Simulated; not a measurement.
# Sensitivity of the G0W0 gap of GaN (P6_3mc)

A base run on GaN (P6_3mc), then changed inputs.

Method: G0W0 on PBE, plane waves, PAW.

The database entry behind the starting cell has ideal inner coordinates that were not refined, so it need not match the best structure at ambient conditions.

## (1) The starting structure

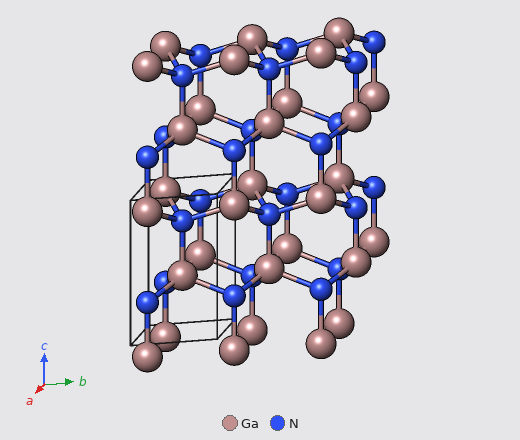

The cell as given, slightly off an axis (gallium pink, nitrogen blue). 2×3×2 cells are drawn. Some periodic images of atoms are drawn too.

Coordinates:

```cif
data_structure
_symmetry_space_group_name_H-M 'P6_3mc'
_symmetry_Int_Tables_number 186
_cell_length_a 3.1900
_cell_length_b 3.1900
_cell_length_c 5.1890
_cell_angle_alpha 90.000
_cell_angle_beta 90.000
_cell_angle_gamma 120.000
_cell_volume 45.73
loop_
_atom_site_label
_atom_site_type_symbol
_atom_site_symmetry_multiplicity
_atom_site_Wyckoff_symbol
_atom_site_fract_x
_atom_site_fract_y
_atom_site_fract_z
_atom_site_occupancy
Ga1 Ga 2 b 0.66667 0.33333 0.00000 1
N1 N 2 b 0.66667 0.33333 0.37500 1
```

The cell and positions come from the Crystallography Open Database and are kept as given unless a step says otherwise. The default PAW set here is soft_1. Its files were made with PBE.

## (2) The base run: 6×6×2 mesh, 136 empty bands, screening to 120 eV

G0W0 replaces the xc potential by the self-energy, built once from these orbitals. Only a window of levels is corrected, while the sums run over the empty bands that the input names.

The input, input.yaml:

```yaml
crystal:
  lattice:
    - [3.19, 0.0, 0.0]
    - [-1.595, 2.7626210381, 0.0]
    - [0.0, 0.0, 5.189]
  atoms:
    - { symbol: Ga, position: [0.6666666667, 0.3333333333, 0.0] }
    - { symbol: Ga, position: [0.3333333333, 0.6666666667, 0.5] }
    - { symbol: "N", position: [0.6666666667, 0.3333333333, 0.375] }
    - { symbol: "N", position: [0.3333333333, 0.6666666667, 0.875] }
kpoints:
  mp_grid: { grid: [6, 6, 2] }
hamiltonian:
  xc: pbe
  pseudopotentials: { kind: paw, paw: { folder: "./paw" } }
scf:
  occupations: { method: fixed }
gw:
  n_empty_bands: 136
  ecut_chi: 120
  qp_bands: [v2, c2]
  qp_kpoints: band_edges
  screening: { model: contour_deformation }
```

Launch:

```sh
> dft run input.yaml --threads 3 --pin off --max-ram 92160MiB --backend cuda --events-out ev --progress --plain --runs-dir out --devices 1 --max-vram 13GiB
```

Numbers of over 12 decimals in the logs are rounded to 6 here.

The log of the run:

```text
GPUs: using 1 of 1 available (devices: 1).
Engine: dft, x86_64-unknown-linux-gnu
Pseudopotentials: kind: paw
Pseudopotential: Ga, paw, valence charge 13, recommended cutoff 420 eV (normal), <dir>
Pseudopotential: N, paw, valence charge 5, recommended cutoff 420 eV (normal), <dir>
Functional definition: PBE
  parameter kappa = 0.804
  parameter beta = 0.066725
  exchange = pbe_x(kappa = kappa, mu = beta*pi^2/3)
  correlation = pbe_c(beta = beta)
device memory: the entry about to start is reckoned to put 0.6 GiB on a device that reports 67.4 GiB free (of which the cap on the GPU budget leaves the run 13.0 GiB)
GPU FFT provider: cuFFT
GPU libraries: cuBLAS 13.8.2, cuFFT 12.4.0, cuSOLVER 12.3.4
Crystal: 4 atoms, lattice volume = 45.729 Å³
Basis set: ecut = 420 eV, 917 PW (Γ)
Bands: 22, of which v1, the nominal top of the filled ones, is band 18 counted from 1 (17 counted from 0)
Symmetry: 12 space group operations
Space group: P63mc (ITA 186), of the structure as read, at distance tolerance 3.6e-5 Å
k-points: 14 of 72
Non-local potential: Ga, projectors of the file, l = 0: 2, l = 1: 2, l = 2: 3, l = 3: 1
Non-local potential: N, projectors of the file, l = 0: 2, l = 1: 2, l = 2: 1
PAW form: soft (Blöchl's): semilocal exchange-correlation on the pseudo side does not see the compensation charge
PAW one-centre angular grid: Ga, 590 points (default); XC on 64 Gauss nodes
PAW one-centre angular grid: N, 110 points (default); XC on 64 Gauss nodes
Initial density: superposition of atomic densities (chi_scale 0.1, normalization cell, long waves kept (reshape's long-wave potential 0.00 eV rms))
Initial wavefunctions: pseudopotential atomic-orbital guess
GPU buffer pool allocated for 20736 grid points (all kernels)
GPU transforms: local potential and band sums: pruned to the plane-wave sphere, on 24×24×36
Functional: x = pbe(κ = 0.804, μ = 0.219515), c = pbe(β = 0.066725)
SCF iter   1: F=—  HF=-8337.202396 eV  |F-HF|=—  |Δ(HF+E_count)|=         —  Δρ=1.13e-1  dr2=5.09e0  ethr=3.10e-3  ⟨swp⟩=4.0  Hψ=1117  notcnv=0  defer=5
preconditioner: auto → Resta (q_TF=auto, 2.622 Å⁻¹)  ε∞=4.8  [insulator: Δε(μ)=2.712 eV  Ē_g=16.854 eV  n_scr=22 (ndim 8)  ℏωp=32.9 eV  f_vac=0.000  ε∞_Penn≈4.8]
SCF iter   2: F=—  HF=-8335.918612 eV  |F-HF|=—  |Δ(HF+E_count)|=    1.28e0  Δρ=4.69e-2  dr2=5.38e-1  ethr=3.10e-3  ⟨swp⟩=2.0  Hψ=716  notcnv=0  defer=14
SCF iter   3: F=—  HF=-8335.833379 eV  |F-HF|=—  |Δ(HF+E_count)|=   8.52e-2  Δρ=1.84e-2  dr2=1.12e-1  ethr=1.50e-3  ⟨swp⟩=2.0  Hψ=449  notcnv=0  defer=27
SCF iter   4: F=—  HF=-8335.820403 eV  |F-HF|=—  |Δ(HF+E_count)|=   1.30e-2  Δρ=3.23e-3  dr2=5.89e-3  ethr=3.10e-4  ⟨swp⟩=3.0  Hψ=587  notcnv=0  defer=27
[...]
E_nonlocal   = -109.329109
  E_hartree    = 1792.828359
  E_xc         = -244.706908
  E_vxc        = -261.983021  (∫ρ·V_xc dr)
  E_paw        = -4249.378871  (= ΣΔE_a)
  E_vpaw       = -872.502331  (= ΣTr[D̂ρ^β])
  E_aug_tail   = 0.001510  (compensation charges beyond the density's cutoff)
  E_ewald      = -3172.508547
  E_smearing   = -0.000000  (= −TS)
  E_closure    = 0.000000  (closes the sum)
  Σ components = -8335.820674   (vs F -8335.820674, Δ=0.00e0)
--- Band table (eV; the first three rows and the last of 14) ---
  k-point 0: bands = [... 14 lower, 8.6349, 9.6160, 9.6789, 9.6789, 11.5704, 13.9220, 18.8640, 19.5626]
  k-point 1: bands = [... 14 lower, 9.1437, 9.1437, 9.1437, 9.1437, 13.9053, 13.9053, 18.1605, 18.1605]
  k-point 2: bands = [... 14 lower, 7.9549, 8.1295, 9.3300, 9.4422, 13.0963, 15.1983, 17.8213, 18.5923]
  k-point 13: bands = [... 14 lower, 5.5082, 5.5082, 8.1876, 8.1876, 16.0951, 16.0951, 16.9770, 16.9770]
--- G₀W₀: contour deformation, 6 samples at zero and on the imaginary axis and 1 off it, 72 q-points, 136 empty bands' worth ---
  eigenvalues of the whole cell's RPA ε∞ on this k-mesh (on a slab, of 1 + 4πα/V) = 6.4633, 6.4633, 6.5674; static W/v taken at q = 0 is 0.153342
  bands read: the sum over 154 bands ends inside a degenerate multiplet in 2 slots, whose members it reads at an even weight; the widest, k=1: bands 153 to 156 (counted from 1) at 2/4 each
  gw.qp_kpoints: band_edges: 11 of 14 stored k-points solved, in 1 pass; an edge of the gap read off the rows below is read off those points alone
    valence top: of the k-points left out ik 8 came nearest to being solved in a further pass, in band 18 (counted from 1, as in the quasiparticle table): it holds the edge there only if its correction is more favourable than any solved in that band by at least 0.922 eV; those differ by 0.310 eV
    conduction bottom: of the k-points left out ik 8 came nearest to being solved in a further pass, in band 19 (counted from 1, as in the quasiparticle table): it holds the edge there only if its correction is more favourable than any solved in that band by at least 2.648 eV; those differ by 0.564 eV
    ik  band        ε_KS         Σx   Σc(E_QP)       V_xc       Z   E_QP_lin       E_QP  E_QP is
     0    17      9.6789   -23.8131     3.0920   -20.2301  0.7659     9.1838     9.1879  root
     0    18      9.6789   -23.8131     3.0920   -20.2301  0.7659     9.1838     9.1879  root
     0    19     11.5704   -11.4702    -3.7052   -15.7692  0.7986    12.1697    12.1642  root
     0    20     13.9220   -10.2044    -4.3968   -15.2908  0.8053    14.6202    14.6117  root
     1    17      9.1437   -23.3665     3.2467   -19.5598  0.7646     8.5778     8.5836  root
     1    18      9.1437   -23.3665     3.2467   -19.5598  0.7646     8.5778     8.5836  root
     1    19     13.9053   -10.8781    -4.2738   -15.8900  0.7925    14.6534    14.6433  root
     1    20     13.9053   -10.8781    -4.2738   -15.8900  0.7925    14.6534    14.6433  root
[...]
13    17      8.1876   -22.3440     3.4683   -18.2410  0.7592     7.5446     7.5529  root
    13    18      8.1876   -22.3440     3.4683   -18.2410  0.7592     7.5446     7.5529  root
    13    19     16.0951    -9.4770    -4.8202   -14.9799  0.7976    16.7882    16.7778  root
    13    20     16.0951    -9.4770    -4.8202   -14.9799  0.7976    16.7882    16.7778  root
[key lines of the parts left out:]
SCF converged after 9 iterations
Free energy (F): -8335.820674 eV
Fermi energy:    9.678907 eV
```

The job ended after 17 s (1 × NVIDIA H100 80GB HBM3 (shared by 6 runs) with 3 threads of AMD EPYC 7R13 (Zen 3), shared host; peak memory 1.1 GiB).

This step gave:

```yaml
bands_summed: 154
rpa_eps_infinity_on_this_mesh_eigenvalues: 6.463, 6.463, 6.567
plane_waves_in_the_screening_matrix: 135
q_points_in_the_mesh: 72
g0w0_gap_on_the_mesh: 2.976 eV
k_of_the_valence_top: 0, 0, 0
k_of_the_conduction_bottom: 0, 0, 0
starting_gap_on_the_mesh: 1.891 eV
z_at_the_valence_top: 0.7659
z_at_the_conduction_bottom: 0.7986
least_direct_g0w0_gap_on_the_computed_points: 2.976 eV
```

The gap on the mesh goes from 1.89 eV to 2.98 eV, a correction of +1.08 eV. Between the two edge states, bare exchange in place of the xc potential would open the gap by 7.88 eV, and correlation takes back 6.80 eV.

## (3) Variant: accuracy level

Edit input.yaml of step 2 so:

```diff
@@ -18,4 +18,4 @@
 gw:
-  n_empty_bands: 136
-  ecut_chi: 120
+  n_empty_bands: 103
+  ecut_chi: 100
   qp_bands: [v2, c2]
@@ -23 +23,2 @@
   screening: { model: contour_deformation }
+accuracy: low
```

The log of the run:

```text
settings of this run that can trade accuracy for cost: accuracy: low. Do not mix this run's numbers with those of runs without the same settings; the input reference describes each key
GPUs: using 1 of 1 available (devices: 1).
[...]
GPU FFT provider: cuFFT
GPU libraries: cuBLAS 13.8.2, cuFFT 12.4.0, cuSOLVER 12.3.4
Crystal: 4 atoms, lattice volume = 45.729 Å³
Basis set: ecut = 420 eV, 917 PW (Γ)
Bands: 22, of which v1, the nominal top of the filled ones, is band 18 counted from 1 (17 counted from 0)
Symmetry: 12 space group operations
[...]
k-points: 14 of 72
[...]
GPU buffer pool allocated for 20736 grid points (all kernels)
[...]
SCF iter   1: F=—  HF=-8337.202396 eV  |F-HF|=—  |Δ(HF+E_count)|=         —  Δρ=1.13e-1  dr2=5.09e0  ethr=3.10e-3  ⟨swp⟩=4.0  Hψ=1117  notcnv=0  defer=5
[...]
SCF iter   9: F=-8335.820674 eV  HF=-8335.820674 eV  |F-HF|=3.02e-9  |Δ(HF+E_count)|=   1.96e-7  Δρ=2.62e-6  dr2=3.40e-9  ethr=2.78e-10  ⟨swp⟩=4.1  Hψ=983  notcnv=0
SCF 1 converged in 9 iterations: F = -8335.820674 eV  dr2 = 3.40e-9
[...]
NSCF: frozen V_eff on 14 k-points, pencils in batches of 32, up to order 88
[...]
NSCF: frozen V_eff on 14 k-points
G₀W₀ screening: q 1/14
[... further progress lines ...]
SCF converged after 9 iterations
Free energy (F): -8335.820674 eV
[...]
Internal energy: -8335.820674 eV  (E = F + TS)
E sigma→0 (E₀):  -8335.820674 eV
Fermi energy:    9.678907 eV
[...]
--- Band table (eV; the first three rows and the last of 14) ---
  k-point 0: bands = [... 14 lower, 8.6349, 9.6160, 9.6789, 9.6789, 11.5704, 13.9220, 18.8640, 19.5626]
  k-point 1: bands = [... 14 lower, 9.1437, 9.1437, 9.1437, 9.1437, 13.9053, 13.9053, 18.1605, 18.1605]
  k-point 2: bands = [... 14 lower, 7.9549, 8.1295, 9.3300, 9.4422, 13.0963, 15.1983, 17.8213, 18.5923]
  k-point 13: bands = [... 14 lower, 5.5082, 5.5082, 8.1876, 8.1876, 16.0951, 16.0951, 16.9770, 16.9770]
[...]
0    17      9.6789   -23.8131     3.1928   -20.2301  0.7672     9.2862     9.2887  root
     0    18      9.6789   -23.8131     3.1928   -20.2301  0.7672     9.2862     9.2887  root
     0    19     11.5704   -11.4702    -3.6221   -15.7692  0.7995    12.2547    12.2473  root
     0    20     13.9220   -10.2044    -4.3165   -15.2908  0.8058    14.7029    14.6919  root
     1    17      9.1437   -23.3665     3.3452   -19.5598  0.7659     8.6783     8.6821  root
     1    18      9.1437   -23.3665     3.3452   -19.5598  0.7659     8.6783     8.6821  root
     1    19     13.9053   -10.8781    -4.1807   -15.8900  0.7934    14.7498    14.7364  root
     1    20     13.9053   -10.8781    -4.1807   -15.8900  0.7934    14.7498    14.7364  root
[...]
13    17      8.1876   -22.3440     3.5660   -18.2410  0.7603     7.6449     7.6506  root
    13    18      8.1876   -22.3440     3.5660   -18.2410  0.7603     7.6449     7.6506  root
    13    19     16.0951    -9.4770    -4.7479   -14.9799  0.7978    16.8633    16.8502  root
    13    20     16.0951    -9.4770    -4.7479   -14.9799  0.7978    16.8633    16.8502  root
```

Wall time 18 s (1 × NVIDIA H100 80GB HBM3 (shared by 6 runs) with 3 threads); peak memory 1 GiB; 8.2 s of CPU time.

The G0W0 gap on the mesh is 2.959 eV.

Against the base:

```tsv
setting	base	variant
empty bands	136	103
screening cutoff (eV)	120	100
accuracy	-	low
```

```tsv
quantity	variant	base
starting gap on the mesh	1.891	1.891
G0W0 gap on the mesh	2.959	2.976
least direct G0W0 gap on the computed points	2.959	2.976
Z at the valence top	0.767	0.766
Z at the conduction bottom	0.800	0.799
```

## (4) Variant: guard bands

Edit input.yaml of step 3 so:

```diff
@@ -18,4 +18,4 @@
 gw:
-  n_empty_bands: 103
-  ecut_chi: 100
+  n_empty_bands: 74
+  ecut_chi: 80
   qp_bands: [v2, c2]
@@ -23,2 +23,2 @@
   screening: { model: contour_deformation }
-accuracy: low
+  n_guard_bands: 12
```

The log of the run:

```text
GPUs: using 1 of 1 available (devices: 1).
[...]
GPU FFT provider: cuFFT
GPU libraries: cuBLAS 13.8.2, cuFFT 12.4.0, cuSOLVER 12.3.4
Crystal: 4 atoms, lattice volume = 45.729 Å³
Basis set: ecut = 420 eV, 917 PW (Γ)
Bands: 22, of which v1, the nominal top of the filled ones, is band 18 counted from 1 (17 counted from 0)
Symmetry: 12 space group operations
[...]
k-points: 14 of 72
[...]
GPU buffer pool allocated for 20736 grid points (all kernels)
[...]
SCF iter   1: F=—  HF=-8337.202396 eV  |F-HF|=—  |Δ(HF+E_count)|=         —  Δρ=1.13e-1  dr2=5.09e0  ethr=3.10e-3  ⟨swp⟩=4.0  Hψ=1117  notcnv=0  defer=5
[...]
SCF iter   9: F=-8335.820674 eV  HF=-8335.820674 eV  |F-HF|=3.02e-9  |Δ(HF+E_count)|=   1.96e-7  Δρ=2.62e-6  dr2=3.40e-9  ethr=2.78e-10  ⟨swp⟩=4.1  Hψ=983  notcnv=0
SCF 1 converged in 9 iterations: F = -8335.820674 eV  dr2 = 3.40e-9
[...]
G₀W₀ screening: q 1/14
[... further progress lines ...]
SCF converged after 9 iterations
Free energy (F): -8335.820674 eV
[...]
Internal energy: -8335.820674 eV  (E = F + TS)
E sigma→0 (E₀):  -8335.820674 eV
Fermi energy:    9.678907 eV
[...]
--- Band table (eV; the first three rows and the last of 14) ---
  k-point 0: bands = [... 14 lower, 8.6349, 9.6160, 9.6789, 9.6789, 11.5704, 13.9220, 18.8640, 19.5626]
  k-point 1: bands = [... 14 lower, 9.1437, 9.1437, 9.1437, 9.1437, 13.9053, 13.9053, 18.1605, 18.1605]
  k-point 2: bands = [... 14 lower, 7.9549, 8.1295, 9.3300, 9.4422, 13.0963, 15.1983, 17.8213, 18.5923]
  k-point 13: bands = [... 14 lower, 5.5082, 5.5082, 8.1876, 8.1876, 16.0951, 16.0951, 16.9770, 16.9770]
[...]
`?` marks the rows in doubt; gw_qp.tsv's column doubts and the gw_qp event give each row's grounds
[...]
0    17      9.6789   -23.8131     3.3114   -20.2301  0.7691     9.4061     9.4073  root
     0    18      9.6789   -23.8131     3.3114   -20.2301  0.7691     9.4061     9.4073  root
     0    19     11.5704   -11.4702    -3.5385   -15.7692  0.8013    12.3408    12.3310  root
     0    20     13.9220   -10.2044    -4.2172   -15.2908  0.8065    14.8061    14.7912  root
     1    17      9.1437   -23.3665     3.4625   -19.5598  0.7675     8.7974     8.7994  root
     1    18      9.1437   -23.3665     3.4625   -19.5598  0.7675     8.7974     8.7994  root
     1    19     13.9053   -10.8781    -4.0741   -15.8900  0.7946    14.8612    14.8431  root
     1    20     13.9053   -10.8781    -4.0741   -15.8900  0.7946    14.8612    14.8431  root
[...]
12    20     17.4607   -11.2814    -5.2223   -17.9134  0.7634    18.9406    18.8703  root ?
    13    17      8.1876   -22.3440     3.6840   -18.2410  0.7618     7.7653     7.7687  root
    13    18      8.1876   -22.3440     3.6840   -18.2410  0.7618     7.7653     7.7687  root
    13    19     16.0951    -9.4770    -4.6542   -14.9799  0.7983    16.9616    16.9438  root
    13    20     16.0951    -9.4770    -4.6542   -14.9799  0.7983    16.9616    16.9438  root
```

Elapsed: 13 s, on 1 × NVIDIA H100 80GB HBM3 (shared by 6 runs) with 3 threads; peak memory 1 GiB.

The G0W0 gap on the mesh is 2.924 eV.

Against the base:

```tsv
setting	base	variant
empty bands	136	74
screening cutoff (eV)	120	80
n guard bands	-	12
```

```tsv
quantity	variant	base
starting gap on the mesh	1.891	1.891
G0W0 gap on the mesh	2.924	2.976
least direct G0W0 gap on the computed points	2.924	2.976
Z at the valence top	0.769	0.766
Z at the conduction bottom	0.801	0.799
```

## (5) What came out

| Item | Value |
| --- | --- |
| base | 2.98 eV, 17 s |
| accuracy level | 2.96 eV, 18 s |
| guard bands | 2.92 eV, 13 s |

**Reading.** Accuracy level: the gap moves by −0.02 eV. The variant differs from the base in empty bands, screening cutoff and accuracy together, so the change can't be laid to one of them. Guard bands: the gap moves by −0.05 eV. The variant differs from the base in empty bands, screening cutoff and n guard bands together, so the change can't be laid to one of them. All runs here use a coarse mesh and modest cutoffs; they test settings and are not final values. The 6×6×2 mesh is coarse for this cell (its supercell is 10 Å along the shortest edge). The RPA ε∞ on it, from the PBE start, is 6.46 and 6.57; such meshes misread the long-range screening, most where the gap is narrow. The many-body steps are scalar-relativistic: spin-orbit coupling is not in them.

[Paths, hosts, dates, memory and timing lines, banners, echoed tables and standing remarks are left out of the program output.]

[Logs are printed without paths, hosts, clocks, repeated set-up lines and the standing remarks that a program may print on its own settings, such as how far it seeks lower states.]

[Runs of the session that timed out or met a known fault of the program may be left out.]

[Cells called generated may have been cut or substituted from an entry of the Crystallography Open Database or the Materials Project.]

[Hosts, paths, dates, database ids (printed as entryN), source tags and the programs' standing remarks are cut or masked in the printed files.]
